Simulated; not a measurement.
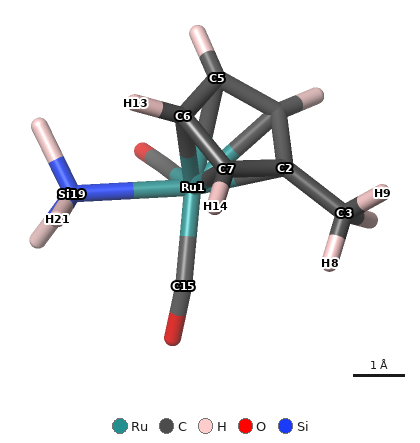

**Figure 1.** The input geometry (stick view, seen at a tilt; atoms are numbered from 1 in the order of the input). Sticks mark near contacts.

# Run report: C8H10O2RuSi, single-point calculation

C8H10O2RuSi (Ru(C5H4Me)(CO)2(SiH3)), multiplicity 3, computed with UKS PBE0-D4/def2-TZVP.

The geometry comes from this level: PBE0-D4/def2-SVP.

Input
```yaml
crystal:
  periodic: [false, false, false]
  atoms:
    - {symbol: Ru, position_ang: [-0.200611, 0.237258, -0.726763]}
    - {symbol: C, position_ang: [0.645945, 0.758824, 1.431194]}
    - {symbol: C, position_ang: [1.815659, 1.654151, 1.663784]}
    - {symbol: C, position_ang: [-0.738184, 1.165454, 1.343245]}
    - {symbol: C, position_ang: [-1.546523, 0.011181, 1.221666]}
    - {symbol: C, position_ang: [-0.673731, -1.105426, 1.101129]}
    - {symbol: C, position_ang: [0.670737, -0.644427, 1.293114]}
    - {symbol: H, position_ang: [2.731486, 1.232624, 1.225904]}
    - {symbol: H, position_ang: [1.990689, 1.789717, 2.743927]}
    - {symbol: H, position_ang: [1.653463, 2.650470, 1.228537]}
    - {symbol: H, position_ang: [-1.098916, 2.189911, 1.436489]}
    - {symbol: H, position_ang: [-2.631767, -0.012306, 1.138727]}
    - {symbol: H, position_ang: [-0.980099, -2.147780, 1.014966]}
    - {symbol: H, position_ang: [1.563058, -1.268747, 1.278731]}
    - {symbol: C, position_ang: [1.480415, 0.093327, -1.766208]}
    - {symbol: O, position_ang: [2.061442, 0.279186, -2.751141]}
    - {symbol: C, position_ang: [-1.508085, 0.793978, -1.924566]}
    - {symbol: O, position_ang: [-2.304699, 1.128965, -2.684172]}
    - {symbol: Si, position_ang: [-0.656628, -1.835757, -1.880651]}
    - {symbol: H, position_ang: [-2.051544, -2.323454, -1.619575]}
    - {symbol: H, position_ang: [0.275511, -2.909471, -1.403069]}
    - {symbol: H, position_ang: [-0.497620, -1.737675, -3.365268]}
basis:
  gaussian: {orbitals: def2-TZVP, initial_orbitals: start.molden}
magnetization: {spin_polarized: true, initial_magnetization: 2}
hamiltonian: {xc: pbe0, dispersion: d4}
scf: {omitted_lower_state_checks: [starts]}
output: {orbitals: {seedname: orbitals}}
```

Launched with:
```bash
dft run in.yaml --threads 4 --pin off --events-out ev --progress --plain --max-ram 6963MiB
```

What the program printed
```
Functional definition: PBE0
  name "PBE0"
  cite "Adamo & Barone, J. Chem. Phys. 110, 6158 (1999) doi:10.1063/1.478522"
  cite "Perdew, Burke & Ernzerhof, Phys. Rev. Lett. 77, 3865 (1996) doi:10.1103/PhysRevLett.77.3865"
  parent pbe
  parameter a = 0.25
  parameter kappa = 0.804
  parameter beta = 0.06672455060314922
  exchange = (1 - a)*pbe_x(kappa = kappa, mu = beta*pi^2/3) + a*exact_x
  correlation = pbe_c(beta = beta)
these checks for a lower state are left out or cut short: starts
2828 factors; their error is unknown
the host lacks memory for fits, so the integrals are decomposed
3086 factors; integrals over basis functions are off by at most 1.3e-3 eV
mean field evaluation 1: about -22993.7006 eV, gradient 1.4e2 eV
mean field evaluation 2: about -23000.3825 eV, gradient 5.8e0 eV
mean field evaluation 4: about -23000.7451 eV, gradient 5.1e-1 eV
mean field evaluation 8: about -23000.7465 eV, gradient 2.8e-5 eV
mean field -23000.74653118 eV, -845.2618445549 hartree, gradient 2.8e-5 eV, S^2 2.013466; 0 other end points of the search recorded, 0 dependent functions left out
reference -23000.74658073 eV, -845.2618463759 hartree; 53, 51 occupied and 394, 396 virtual orbitals, 3086 factors
Total energy: -23001.44545753 eV, -845.2875296244 hartree
Checks for a lower state left out: starts
```

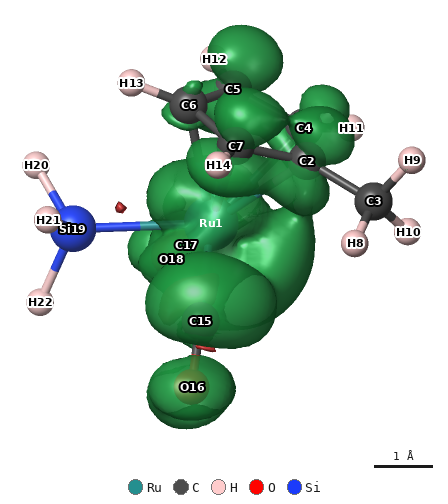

**Figure 2.** Isosurfaces of the spin density (α minus β) at +0.015 (green) and −0.015 e/Å³ (red), seen at a tilt. The unpaired spin (2 electrons) lies mostly on Ru1 (about 1.0), C15 (about 0.3), O16 (about 0.2), C5 (about 0.1) and C17 (about 0.1), in electrons by Hirshfeld's partition.

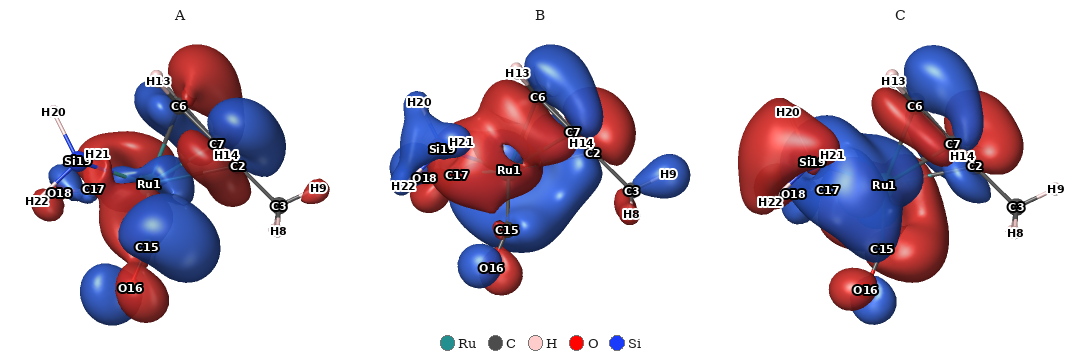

**Figure 3.** Three frontier orbitals at ±0.06 Å⁻³ᐟ² (red and blue are the two phases). B is the HOMO−1 (α) (−6.57 eV). By Hirshfeld shares it lies mainly on Ru1 (35 %), C4 (10 %) and C6 (10 %). A is the HOMO (α) (−4.42 eV). Its weight (Hirshfeld) is mainly on Ru1 (30 %), C15 (25 %), O16 (10 %) and C5 (10 %). C is the LUMO (α) (−1.20 eV). Its weight (Hirshfeld) is mainly on Ru1 (35 %) and Si19 (15 %). The HOMO–LUMO gap is 3.22 eV between the orbital energies.

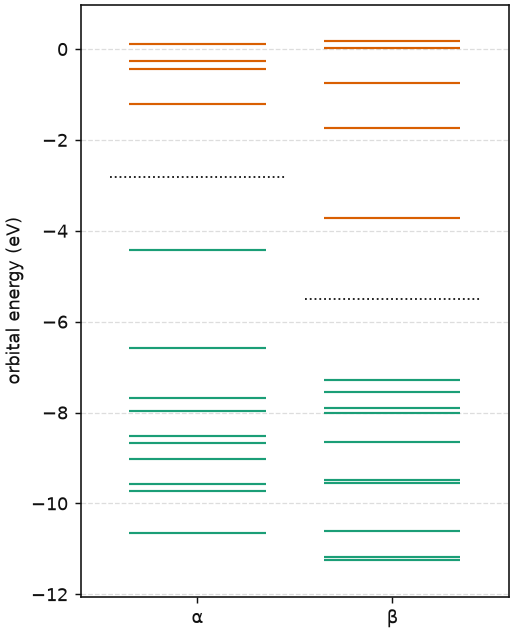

**Figure 4.** Orbital energies near the frontier for α and β spins; the dotted line parts filled from empty levels, and levels within 0.02 eV of each other stand side by side. α: highest filled −4.42 eV, lowest empty −1.20 eV, 3.22 eV apart; β: highest filled −7.28 eV, lowest empty −3.71 eV, 3.57 eV apart.

Results in brief

| quantity | value |
| --- | --- |
| outcome | converged |
| total energy | −23001.4455 eV |
| mean-field energy | −23000.7466 eV |
| dispersion energy | −0.6989 eV |
| ⟨S²⟩ | 2.013 |
| SCF solution under orbital rotations | stable |
| HOMO (either spin) | −4.42 eV |
| LUMO (either spin) | −3.71 eV |
| hardware | 4 threads of Arm Neoverse V2, 23 GiB of memory available, shared host |
| wall time | 44 s (CPU time 2.9 min) |
| peak memory | 3.4 GiB |
